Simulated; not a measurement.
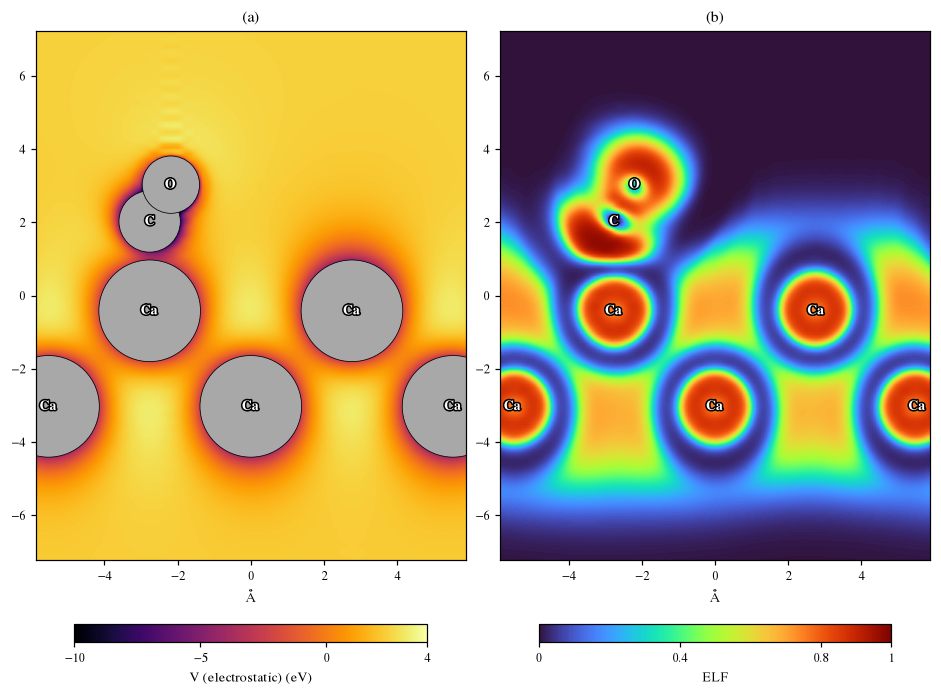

*Ca₈CO (slab). (a) electrostatic potential energy of an electron; (b) ELF on the (11̄0) plane of the calculation cell, a cut from vacuum to vacuum. Grey discs cover the atomic cores in the potential map.*

Not relaxed (largest force 1.0 eV/Å).

Level of theory: DFT PBE, scalar-relativistic, plane waves, PAW.

In a PAW calculation such maps are meaningful between the atoms, not at the nuclei.

Input

```
crystal:
  lattice:
    - [7.8132359333, 0.0, 0.0]
    - [0.0, 7.8132359333, 0.0]
    - [0.0, 0.0, 20.609393358]
  atoms:
    - { symbol: Ca, position: [0.25, 0.25, 0.1940862562] }
    - { symbol: Ca, position: [0.25, 0.75, 0.1940862562] }
    - { symbol: Ca, position: [0.75, 0.25, 0.1940862562] }
    - { symbol: Ca, position: [0.75, 0.75, 0.1940862562] }
    - { symbol: Ca, position: [0.0, 0.0, 0.3206981032] }
    - { symbol: Ca, position: [0.0, 0.5, 0.3206981032] }
    - { symbol: Ca, position: [0.5, 0.0, 0.3206981032] }
    - { symbol: Ca, position: [0.5, 0.5, 0.3206981032] }
    - { symbol: C, position: [0.0, 0.0, 0.4390907195] }
    - { symbol: O, position: [0.0524906628, 0.0524906628, 0.4878349717] }
basis:
  ecutwfc: 420
kpoints:
  mp_grid: { grid: [4, 4, 1] }
hamiltonian:
  xc: pbe
scf:
  occupations: { method: gaussian, width: 0.1 }
output:
  forces: true
  eigenvalues: true
  write_density: true
  write_potential: true
  elf: true
  volumetric_format: npy
efield:
  axis: 3
  dipole_correction: true
  ramp_width: 0.04
```

Run with:

```sh
dft run input.yaml --threads 4 --pin off --max-ram 12288MiB --backend cpu --events-out ev --progress --plain --runs-dir out
```

### Interpret the plot.

The section cuts through Ca, C and O sites.
C–O (1.16 Å): the ELF peaks at about 0.85 between the atoms.
Ca–C (2.44 Å): the ELF is about 0.15 at the midpoint; no shared electron pair shows on this line.
The ELF also peaks beside O, away from the bonds: lone-pair regions.
The features right at Ca lie inside the PAW spheres, where the map follows smoothed inner orbitals and isn't to be read closely.

### Metal or insulator at this level of theory?

It is metallic or semimetallic at this level of theory: no gap opens.

The PBE single point behind this (10 atoms in its input) took 17 s on 4 threads of Arm Neoverse V1, with a peak memory of 1.8 GiB. The host was shared, so the time is rough. The program was a development build.
